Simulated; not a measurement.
# Mo2C (Pbcn): the volume at zero pressure, part 3 of 4

Where does the pressure of Mo2C (Pbcn) vanish?

DFT r²SCAN, scalar-relativistic, plane waves, PAW. Earlier steps stand in the parts before.

## Step 4: Next volume, run 3

input.yaml

```yaml
crystal:
  lattice:
    - [4.7090207357, 0.0, 0.0]
    - [0.0, 6.0329476705, 0.0]
    - [0.0, 0.0, 5.1953353386]
  atoms:
    - { symbol: Mo, position: [0.2460135725, 0.1223287343, 0.0793829443] }
    - { symbol: Mo, position: [0.2539864275, 0.3776712657, 0.5793829443] }
    - { symbol: Mo, position: [0.7460135725, 0.3776712657, 0.9206170557] }
    - { symbol: Mo, position: [0.7539864275, 0.1223287343, 0.4206170557] }
    - { symbol: Mo, position: [0.7539864275, 0.8776712657, 0.9206170557] }
    - { symbol: Mo, position: [0.7460135725, 0.6223287343, 0.4206170557] }
    - { symbol: Mo, position: [0.2539864275, 0.6223287343, 0.0793829443] }
    - { symbol: Mo, position: [0.2460135725, 0.8776712657, 0.5793829443] }
    - { symbol: C, position: [0.0, 0.3775164545, 0.25] }
    - { symbol: C, position: [0.5, 0.1224835455, 0.75] }
    - { symbol: C, position: [0.0, 0.6224835455, 0.75] }
    - { symbol: C, position: [0.5, 0.8775164545, 0.25] }
basis:
  ecutwfc: 500
  ecutrho_ratio: 4
kpoints:
  mp_grid: { grid: [8, 6, 8] }
hamiltonian:
  xc: r2scan
scf:
  occupations: { method: gaussian, width: 0.05 }
output:
  forces: true
  stress: true
  eigenvalues: true
relax:
  f_tol: 0.01
  max_steps: 40
  cell: { stress_tol: 0.1, fix: [volume] }
```

Command:

```
$ dft run input.yaml --threads 2 --pin off --max-ram 5120MiB --backend cpu --events-out ev --progress --plain --runs-dir out
```

Standard output:

```text
Warning: RAYON_NUM_THREADS=2 ignored (pool sized by the plan → 2); use --threads N
Engine: dft, x86_64-unknown-linux-gnu
Pseudopotentials: kind: paw
Pseudopotential: Mo, paw, valence charge 14, recommended cutoff 500 eV (meta_gga), Mo.paw
Pseudopotential: C, paw, valence charge 4, recommended cutoff 500 eV (meta_gga), C.paw
Functional definition: r2SCAN
  parameter k0 = 0.174
  parameter k1 = 0.065
  parameter a1 = 4.9479
  exchange = r2scan_x(k0 = k0, k1 = k1, a1 = a1)
  correlation = r2scan_c
Crystal: 12 atoms, lattice volume = 147.596 Å³
Basis set: ecut = 500 eV, 3739 PW (Γ), exchange–correlation on 144×180×160 points (64 copies of the dense FFT grid, shifted against one another)
Bands: 77, of which v1, the nominal top of the filled ones, is band 64 counted from 1 (63 counted from 0)
Symmetry: 8 space group operations
Space group: Pbcn (ITA 60), of the structure as read, at distance tolerance 5.3e-5 Å
k-points: 100 of 384
Non-local potential: Mo, projectors of the file, l = 0: 3, l = 1: 2, l = 2: 2, l = 3: 1
Non-local potential: C, projectors of the file, l = 0: 2, l = 1: 2, l = 2: 1
PAW form: soft (Blöchl's): semilocal exchange-correlation on the pseudo side does not see the compensation charge
PAW frozen core: Mo, regenerated for the run's functional (the file was generated under x = pbe(κ = 0.804, μ = 0.2195149727645171), c = pbe(β = 0.06672455060314922))
PAW frozen core: C, regenerated for the run's functional (the file was generated under x = pbe(κ = 0.804, μ = 0.2195149727645171), c = pbe(β = 0.06672455060314922))
PAW one-centre angular grid: Mo, 590 points (default); XC on 160 Gauss nodes
PAW one-centre angular grid: C, 302 points (default); XC on 239 of its mesh's 2573 points in the sphere
Initial density: superposition of atomic densities (neutral atoms: chi_scale 0, normalization atom), corrected by the library's trained network
Initial wavefunctions: pseudopotential atomic-orbital guess
Functional: x = r2scan, c = r2scan; τ floored in thin density (d = 2e-4 eV/Å³)
SCF iter   1: F=—  HF=-40748.935638 eV  |F-HF|=—  |Δ(HF+E_count)|=         —  Δρ=9.92e-3  dr2=7.57e-2  dr2_τ=6.88e-1  ethr=1.77e-3  ⟨swp⟩=6.1  Hψ=26734  notcnv=0  defer=29
preconditioner: auto → Kerker (q_TF=auto, 2.664 Å⁻¹)  [metal: Δε(μ)=0.003 eV  Ē_g=6.482 eV  σ=0.050 eV  W_gap=0.03  n_scr=42 (ndim 8)  ℏωp=24.5 eV  f_vac=0.000  D(μ)=6.42/eV (n_scr^D=56)]
SCF iter   2: F=—  HF=-40749.041902 eV  |F-HF|=—  |Δ(HF+E_count)|=   1.06e-1  Δρ=5.86e-3  dr2=2.38e-2  dr2_τ=1.11e-3  ethr=5.91e-5  ⟨swp⟩=3.0  Hψ=15977  notcnv=0  defer=591
SCF iter   3: F=—  HF=-40749.047161 eV  |F-HF|=—  |Δ(HF+E_count)|=   5.26e-3  Δρ=6.84e-4  dr2=5.67e-4  dr2_τ=5.77e-5  ethr=1.86e-5  ⟨swp⟩=2.0  Hψ=13272  notcnv=0  defer=591
SCF iter   4: F=—  HF=-40749.047433 eV  |F-HF|=—  |Δ(HF+E_count)|=   2.72e-4  Δρ=2.94e-4  dr2=1.06e-4  dr2_τ=1.18e-5  ethr=4.43e-7  ⟨swp⟩=2.0  Hψ=10278  notcnv=0  defer=591
SCF iter   5: F=—  HF=-40749.047485 eV  |F-HF|=—  |Δ(HF+E_count)|=   5.27e-5  Δρ=7.61e-5  dr2=1.02e-5  dr2_τ=1.67e-6  ethr=8.27e-8  ⟨swp⟩=2.0  Hψ=10322  notcnv=0  defer=591
SCF iter   6: F=—  HF=-40749.047487 eV  |F-HF|=—  |Δ(HF+E_count)|=   1.27e-6  Δρ=1.83e-5  dr2=5.18e-7  dr2_τ=1.99e-8  ethr=8.00e-9  ⟨swp⟩=2.0  Hψ=10319  notcnv=0  defer=591
SCF iter   7: F=-40749.047487 eV  HF=-40749.047487 eV  |F-HF|=1.71e-8  |Δ(HF+E_count)|=   2.21e-7  Δρ=5.54e-6  dr2=3.60e-8  dr2_τ=2.40e-9  ethr=7.81e-11  ⟨swp⟩=9.5  Hψ=29590  notcnv=0
SCF 1 converged in 7 iterations: F = -40749.047487 eV  dr2 = 3.60e-8
relax step   1: F+E_penalty+E_count = -40749.04748692 eV  Δ(F+E_penalty+E_count) = +0.000e0 eV  max|allowed force component| = 7.223e-2 eV/Å  Δτ_max = 0.0000 Å  P = +2.948 GPa  Ω = 147.596 Å³  fix = [volume]  reactions: volume +2.948 GPa  (7 SCF iters, dr2 threshold 1.00e-7 eV, accepted)
Basis set: ecut = 500 eV, 3745 PW (Γ), exchange–correlation on 144×180×160 points (64 copies of the dense FFT grid, shifted against one another)
Initial density: handed on by an earlier stage of this run
Initial wavefunctions: those handed on with the density
iter 1 solved again at ethr=9.38e-7 eV; its pass at ethr=3.10e-3 eV (dr2=1.20e-3 eV) is discarded
SCF iter   1: F=—  HF=-40749.032413 eV  |F-HF|=—  |Δ(HF+E_count)|=         —  Δρ=9.39e-4  dr2=1.03e-3  dr2_τ=3.03e-2  ethr=9.38e-7  ⟨swp⟩=2.8  Hψ=35201  notcnv=0
preconditioner: auto → Kerker (q_TF=auto, 2.664 Å⁻¹)  [metal: Δε(μ)=0.003 eV  Ē_g=6.441 eV  σ=0.050 eV  W_gap=0.03  n_scr=42 (ndim 8)  ℏωp=24.5 eV  f_vac=0.000  D(μ)=6.52/eV (n_scr^D=56)]
SCF iter   2: F=—  HF=-40749.048458 eV  |F-HF|=—  |Δ(HF+E_count)|=   1.60e-2  Δρ=6.40e-4  dr2=3.68e-4  dr2_τ=3.07e-5  ethr=8.01e-7  ⟨swp⟩=2.0  Hψ=14139  notcnv=0
SCF iter   3: F=—  HF=-40749.048591 eV  |F-HF|=—  |Δ(HF+E_count)|=   1.33e-4  Δρ=1.92e-4  dr2=4.73e-5  dr2_τ=8.11e-6  ethr=2.87e-7  ⟨swp⟩=2.0  Hψ=10923  notcnv=0
SCF iter   4: F=—  HF=-40749.048602 eV  |F-HF|=—  |Δ(HF+E_count)|=   1.14e-5  Δρ=5.64e-5  dr2=5.58e-6  dr2_τ=1.02e-6  ethr=3.69e-8  ⟨swp⟩=2.6  Hψ=13989  notcnv=0
SCF iter   5: F=—  HF=-40749.048602 eV  |F-HF|=—  |Δ(HF+E_count)|=   1.98e-7  Δρ=3.42e-5  dr2=1.51e-6  dr2_τ=1.25e-7  ethr=4.36e-9  ⟨swp⟩=2.0  Hψ=10833  notcnv=0
SCF iter   6: F=-40749.048602 eV  HF=-40749.048602 eV  |F-HF|=2.87e-9  |Δ(HF+E_count)|=   1.20e-8  Δρ=1.07e-5  dr2=1.36e-7  dr2_τ=1.33e-8  ethr=2.55e-10  ⟨swp⟩=3.4  Hψ=28321  notcnv=0
SCF 2 converged in 6 iterations: F = -40749.048602 eV  dr2 = 1.36e-7
relax step   2: F+E_penalty+E_count = -40749.04860211 eV  Δ(F+E_penalty+E_count) = -1.115e-3 eV  max|allowed force component| = 3.022e-2 eV/Å  Δτ_max = 0.0063 Å  P = +2.743 GPa  Ω = 147.596 Å³  energy of the carried Pulay correction = +5.553e-15 eV  fix = [volume]  reactions: volume +2.743 GPa  (6 SCF iters, dr2 threshold 3.26e-7 eV, accepted)
Basis set: ecut = 500 eV, 3743 PW (Γ), exchange–correlation on 144×180×160 points (64 copies of the dense FFT grid, shifted against one another)
iter 1 solved again at ethr=4.93e-8 eV; its pass at ethr=3.10e-3 eV (dr2=6.31e-5 eV) is discarded
SCF iter   1: F=—  HF=-40749.047822 eV  |F-HF|=—  |Δ(HF+E_count)|=         —  Δρ=2.65e-4  dr2=6.64e-5  dr2_τ=2.38e-3  ethr=4.93e-8  ⟨swp⟩=3.0  Hψ=36102  notcnv=0
preconditioner: auto → Kerker (q_TF=auto, 2.664 Å⁻¹)  [metal: Δε(μ)=0.006 eV  Ē_g=6.444 eV  σ=0.050 eV  W_gap=0.06  n_scr=42 (ndim 8)  ℏωp=24.5 eV  f_vac=0.000  D(μ)=6.51/eV (n_scr^D=56)]
SCF iter   2: F=—  HF=-40749.049028 eV  |F-HF|=—  |Δ(HF+E_count)|=   1.21e-3  Δρ=1.89e-4  dr2=3.03e-5  dr2_τ=2.86e-6  ethr=4.93e-8  ⟨swp⟩=2.0  Hψ=14139  notcnv=0
SCF iter   3: F=—  HF=-40749.049037 eV  |F-HF|=—  |Δ(HF+E_count)|=   8.90e-6  Δρ=5.83e-5  dr2=3.69e-6  dr2_τ=6.67e-7  ethr=2.36e-8  ⟨swp⟩=2.8  Hψ=13997  notcnv=0
SCF iter   4: F=-40749.049038 eV  HF=-40749.049038 eV  |F-HF|=1.23e-8  |Δ(HF+E_count)|=   1.14e-6  Δρ=9.57e-6  dr2=1.16e-7  dr2_τ=3.82e-8  ethr=1.42e-10  ⟨swp⟩=3.3  Hψ=34736  notcnv=0
SCF 3 converged in 4 iterations: F = -40749.049038 eV  dr2 = 1.16e-7
relax step   3: F+E_penalty+E_count = -40749.04903803 eV  Δ(F+E_penalty+E_count) = -4.359e-4 eV  max|allowed force component| = 8.914e-3 eV/Å  Δτ_max = 0.0017 Å  P = +2.787 GPa  Ω = 147.596 Å³  energy of the carried Pulay correction = +1.601e-15 eV  fix = [volume]  reactions: volume +2.787 GPa  (4 SCF iters, dr2 threshold 1.81e-7 eV, accepted)
Initial wavefunctions: pseudopotential atomic-orbital guess (no wavefunctions were taken with the density)
iter 1 solved again at ethr=4.31e-9 eV; its pass at ethr=3.10e-3 eV (dr2=5.51e-6 eV) is discarded
SCF iter   1: F=—  HF=-40749.049039 eV  |F-HF|=—  |Δ(HF+E_count)|=         —  Δρ=2.66e-5  dr2=1.33e-7  dr2_τ=4.73e-8  ethr=4.31e-9  ⟨swp⟩=4.5  Hψ=52765  notcnv=0
preconditioner: auto → Kerker (q_TF=auto, 2.664 Å⁻¹)  [metal: Δε(μ)=0.006 eV  Ē_g=6.444 eV  σ=0.050 eV  W_gap=0.07  n_scr=42 (ndim 8)  ℏωp=24.5 eV  f_vac=0.000  D(μ)=6.51/eV (n_scr^D=56)]
SCF iter   2: F=—  HF=-40749.049043 eV  |F-HF|=—  |Δ(HF+E_count)|=   3.67e-6  Δρ=1.38e-5  dr2=4.25e-8  dr2_τ=8.21e-8  ethr=1.04e-10  ⟨swp⟩=2.0  Hψ=10142  notcnv=0
SCF iter   3: F=—  HF=-40749.049044 eV  |F-HF|=—  |Δ(HF+E_count)|=   1.33e-6  Δρ=1.73e-6  dr2=4.77e-9  dr2_τ=5.83e-10  ethr=3.32e-11  ⟨swp⟩=2.0  Hψ=10877  notcnv=0
SCF iter   4: F=-40749.049044 eV  HF=-40749.049044 eV  |F-HF|=2.76e-9  |Δ(HF+E_count)|=  1.53e-10  Δρ=6.67e-7  dr2=1.73e-10  dr2_τ=1.80e-10  ethr=1.00e-12  ⟨swp⟩=3.5  Hψ=31980  notcnv=0
SCF 4 converged in 4 iterations: F = -40749.049044 eV  dr2 = 1.73e-10
relax step   4: F+E_penalty+E_count = -40749.04904393 eV  Δ(F+E_penalty+E_count) = -5.895e-6 eV  max|allowed force component| = 8.894e-3 eV/Å  Δτ_max = 0.0000 Å  P = +2.788 GPa  Ω = 147.596 Å³  fix = [volume]  reactions: volume +2.788 GPa  stress off target by 4.09e-2 GPa on what of the cell is left free  SCF on the basis re-selected at this cell (its energy is not comparable with the rows above)  (4 SCF iters)
basis re-selected at this cell: Δ(F+E_penalty+E_count) = -5.895e-6 eV, ΔP = +0.000 GPa vs the last step (what re-selecting the basis moved, of the pressure what is left beyond the Pulay correction that the steps carried, after the strain that the cell walked since its last selection, with what the two solves' SCF thresholds leave and, on support functions, any second-order correction that the steps lacked; it is no measure of the basis error at this ecutwfc). This SCF's stress stands 4.09e-2 GPa from its target on what of the cell is left free (relax.cell.stress_tol is 1.00e-1 GPa) and its largest allowed force component is 8.89e-3 eV/Å (relax.f_tol is 1.00e-2 eV/Å): within both
SCF converged after 4 iterations
Free energy (F): -40749.049044 eV
Harris-Foulkes:  -40749.049044 eV  (|F-HF|=2.76e-9)
Internal energy: -40749.040911 eV  (E = F + TS)
E sigma→0 (E₀):  -40749.044978 eV
Entropy (-TS):   -0.008133 eV (-0.678 meV/atom)
Fermi energy:    20.123185 eV
--- Per-component energies (eV) ---
  E_band       = -520.714861
  E_kinetic    = 3886.299004
  E_local      = -6764.944707  (includes V_loc(G=0)·N_el)
  E_nonlocal   = 1240.098270
  E_hartree    = 2232.510159
  E_xc         = -1622.621054
  E_vxc        = -2319.000801  (∫ρ·V_xc dr)
  E_paw        = -26137.948896  (= ΣΔE_a)
  E_vpaw       = -1178.012041  (= ΣTr[D̂ρ^β])
  E_aug_tail   = 0.000011  (compensation charges beyond the density's cutoff)
  E_vtau       = 149.825441  (kinetic-family band-sum trace: ∫τ·v_τ [+ j·A + Jᵃ·Aᵃ] dr)
  E_ewald      = -13580.564973
  E_core_change = -1.868724  (= ΣΔE_core)
  E_smearing   = -0.008133  (= −TS)
  E_closure    = 0.000000  (closes the sum)
  Σ components = -40749.049044   (vs F -40749.049044, Δ=0.00e0)
--- Forces (eV/Å), atoms counted from 1 ---
  atom   1  Mo    -0.00123267    -0.00726872     0.00889443
  atom   2  Mo     0.00123267     0.00726872     0.00889443
  atom   3  Mo    -0.00123267     0.00726872    -0.00889443
  atom   4  Mo     0.00123267    -0.00726872    -0.00889443
  atom   5  Mo     0.00123267     0.00726872    -0.00889443
  atom   6  Mo    -0.00123267    -0.00726872    -0.00889443
  atom   7  Mo     0.00123267    -0.00726872     0.00889443
  atom   8  Mo    -0.00123267     0.00726872     0.00889443
  atom   9  C     -0.00000000     0.00498905    -0.00000000
  atom  10  C      0.00000000    -0.00498905    -0.00000000
  atom  11  C      0.00000000    -0.00498905     0.00000000
  atom  12  C      0.00000000     0.00498905     0.00000000
  max |Σ_I F_I| component: 8.67e-19 eV/Å
--- Stress (GPa, compression-positive) ---
        2.752295      -0.000000       0.000000
       -0.000000       2.782296       0.000000
        0.000000       0.000000       2.828618
  P = ⅓ Tr σ = 2.7877 GPa (27.877 kbar)
--- Band table (eV; the first three rows and the last of 100) ---
  k-point 0: bands = ["-43.3682", "-43.2324", "-43.2295", "-43.2169", "-43.1936", "-43.1727", "-43.1697", "-43.1617", "-17.3737", "-17.1637", "-16.9869", "-16.9669", "-16.9111", "-16.8884", "-16.8537", "-16.8067", "-16.7542", "-16.7155", "-16.6617", "-16.6371", "-16.5458", "-16.5400", "-16.5394", "-16.5321", "-16.5225", "-16.3701", "-16.3107", "-16.3083", "-16.2969", "-16.1721", "-16.1683", "-16.1043", "5.8360", "7.4458", "7.4942", "8.2628", "12.3699", "12.4998", "13.1781", "13.9044", "14.0335", "14.2803", "14.2945", "14.8030", "15.1713", "15.3546", "15.3979", "15.4715", "15.8501", "16.0252", "16.2314", "16.8812", "17.0396", "17.1182", "17.2832", "17.3150", "18.3671", "18.6083", "18.6926", "18.6975", "18.9708", "18.9716", "19.2619", "19.4216", "19.4389", "20.6732", "21.0228", "21.0916", "21.2262", "21.3917", "21.8231", "22.3590", "22.5912", "22.6212", "22.9502", "23.2411", "23.4933"]
  k-point 1: bands = ["-43.3636", "-43.2363", "-43.2318", "-43.2175", "-43.1917", "-43.1726", "-43.1698", "-43.1615", "-17.3647", "-17.1386", "-17.0494", "-16.9237", "-16.8898", "-16.8871", "-16.8855", "-16.8015", "-16.7719", "-16.7553", "-16.6455", "-16.6278", "-16.5557", "-16.5389", "-16.5212", "-16.5187", "-16.4850", "-16.3940", "-16.3227", "-16.3065", "-16.2920", "-16.1754", "-16.1723", "-16.1077", "5.9060", "7.4416", "7.4776", "8.2333", "12.3984", "12.5941", "13.0908", "13.5520", "13.8951", "14.2869", "14.6329", "14.9094", "15.1386", "15.3480", "15.4409", "15.4695", "15.7891", "15.9632", "16.1200", "16.7834", "17.0533", "17.0900", "17.4262", "17.4558", "18.1493", "18.5886", "18.7200", "18.7621", "18.8034", "18.9419", "19.0744", "19.5215", "19.9072", "20.9032", "21.0946", "21.1993", "21.3965", "21.3991", "21.5327", "22.3822", "22.3935", "22.5706", "22.9151", "22.9233", "23.2682"]
  k-point 2: bands = ["-43.3503", "-43.2541", "-43.2301", "-43.2192", "-43.1867", "-43.1723", "-43.1701", "-43.1622", "-17.3390", "-17.1234", "-17.0685", "-16.9284", "-16.9079", "-16.8786", "-16.8404", "-16.8358", "-16.8309", "-16.7549", "-16.6243", "-16.6065", "-16.5796", "-16.5352", "-16.5078", "-16.4640", "-16.4487", "-16.4281", "-16.3709", "-16.3321", "-16.2491", "-16.1857", "-16.1742", "-16.1182", "6.1035", "7.2856", "7.5682", "8.1484", "12.4856", "12.8324", "12.8920", "13.1229", "13.6585", "14.2811", "15.0123", "15.0478", "15.1123", "15.3346", "15.5049", "15.5349", "15.6414", "15.8203", "16.0299", "16.5576", "16.7769", "17.4427", "17.4498", "17.7031", "17.7615", "18.1593", "18.3924", "18.7298", "18.9495", "19.2508", "19.3755", "19.8790", "20.3990", "20.7685", "21.2677", "21.3270", "21.5321", "21.5691", "21.8250", "21.8938", "22.3672", "22.4204", "22.5231", "22.8386", "23.3155"]
  k-point 99: bands = ["-43.2230", "-43.2230", "-43.2230", "-43.2230", "-43.2137", "-43.2137", "-43.2137", "-43.2137", "-17.1286", "-17.1286", "-17.1286", "-17.1286", "-16.8788", "-16.8788", "-16.8788", "-16.8788", "-16.6301", "-16.6301", "-16.6301", "-16.6301", "-16.4810", "-16.4810", "-16.4810", "-16.4810", "-16.4430", "-16.4430", "-16.4430", "-16.4430", "-16.2267", "-16.2267", "-16.2267", "-16.2267", "7.2656", "7.2656", "7.2656", "7.2656", "13.4119", "13.4119", "13.4119", "13.4119", "14.2994", "14.2994", "14.2994", "14.2994", "15.2288", "15.2288", "15.2288", "15.2288", "16.6748", "16.6748", "16.6748", "16.6748", "17.0715", "17.0715", "17.0715", "17.0715", "18.3659", "18.3659", "18.3659", "18.3659", "19.1936", "19.1936", "19.1936", "19.1936", "19.3739", "19.3739", "19.3739", "19.3739", "21.9281", "21.9281", "21.9281", "21.9281", "22.2358", "22.2358", "22.2358", "22.2358", "22.4766"]
--- Relaxed structure (3 steps of the walk, 3 accepted, 1 SCFs on fresh bases) ---
  F+E_penalty+E_count = -40749.04904393 eV   max|allowed force component| = 8.894e-3 eV/Å   (the final SCF, on the basis selected at the relaxed cell)
  cell:  # Å, volume = 147.5957 Å³
    - [4.712145202787536, -6.864461882941761e-34, -1.2656351596673871e-33]
    - [-8.794384575962897e-34, 6.0300494957621495, -1.0992980719953621e-33]
    - [-1.3963410738341526e-33, -9.466719144638322e-34, 5.194385821207613]
  atoms:
    - { symbol: Mo, position: [0.2449432879245352, 0.12210568753969539, 0.07914712388814295] }
    - { symbol: Mo, position: [0.25505671207546476, 0.3778943124603046, 0.579147123888143] }
    - { symbol: Mo, position: [0.7449432879245352, 0.3778943124603046, 0.920852876111857] }
    - { symbol: Mo, position: [0.7550567120754648, 0.12210568753969539, 0.420852876111857] }
    - { symbol: Mo, position: [0.7550567120754648, 0.8778943124603045, 0.920852876111857] }
    - { symbol: Mo, position: [0.7449432879245352, 0.6221056875396954, 0.420852876111857] }
    - { symbol: Mo, position: [0.25505671207546476, 0.6221056875396954, 0.07914712388814295] }
    - { symbol: Mo, position: [0.2449432879245352, 0.8778943124603045, 0.579147123888143] }
    - { symbol: C, position: [-1.9186617794119333e-20, 0.37790714135509806, 0.25] }
    - { symbol: C, position: [0.5, 0.12209285864490196, 0.75] }
    - { symbol: C, position: [-1.918661779411939e-20, 0.6220928586449019, 0.75] }
    - { symbol: C, position: [0.5, 0.877907141355098, 0.25] }
```

It took 73 s on 2 threads of AMD EPYC 9R45 (Zen 5), shared host; peak memory 1.4 GiB.

The steps of the relaxation:

```csv
step,energy from step 1 (meV/atom),largest force component (eV/Å),pressure (GPa),volume (Å³/atom)
1,0.0,0.072,2.95,12.300
2,-0.1,0.030,2.74,12.300
3,-0.1,0.009,2.79,12.300
4,-0.1,0.009,2.79,12.300
```

Step 1 is the start. Step 4 repeats the geometry before it on a plane-wave basis chosen anew for the final cell, which leaves the energy as it was.

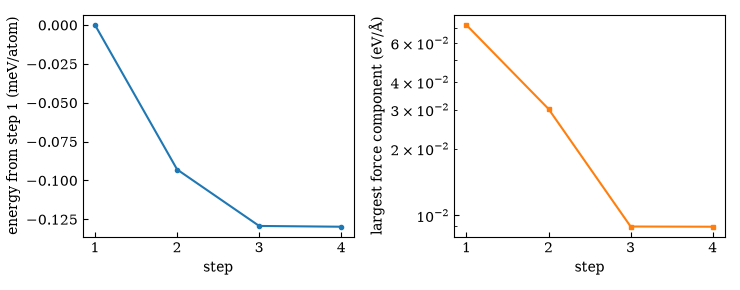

Energy and largest force along the relaxation.

This gives: volume 12.300 Å³/atom, pressure 2.79 GPa, a metal on this mesh.

[end of part 3 of 4]
